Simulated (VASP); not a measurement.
# WS₂ and WSe₂ side by side

WS₂ and WSe₂ in one structure type (P6₃/mmc), both computed with TB-mBJ in VASP. They differ in one element alone, S and Se, which stand in one column of the periodic table. Each panel has its zero at its own valence-band top.

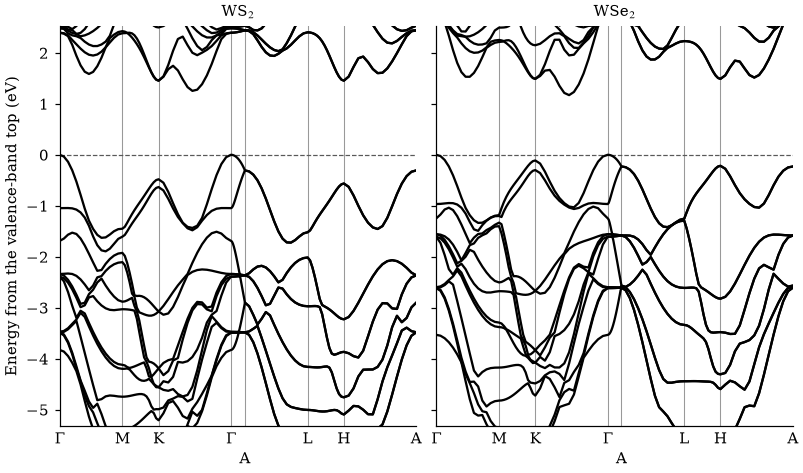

| compound | a (Å) | gap on the path (eV) | kind | valence top | conduction bottom |
| --- | --- | --- | --- | --- | --- |
| WS₂ | 3.17 | 1.25 | indirect | Γ | between K and Γ (about 47 % of the way from K) |
| WSe₂ | 3.30 | 1.17 | indirect | Γ | between K and Γ (about 47 % of the way from K) |

From WS₂ to WSe₂ the gap falls, from 1.25 to 1.17 eV. Both gaps are indirect on this path. Spin–orbit coupling is left out, which matters most for the heaviest of them.

Measured cost of the runs behind these results (VASP, SCF and bands, TB-mBJ, 6 atoms, cutoff 400 eV), all on 4 MPI ranks of AMD EPYC 9R14 (Zen 4), shared host:

| formula | k-mesh | wall time |
| --- | --- | --- |
| WS2 | 10×10×3 | 3.1 min |
| WSe2 | 8×8×2 | 1.9 min |
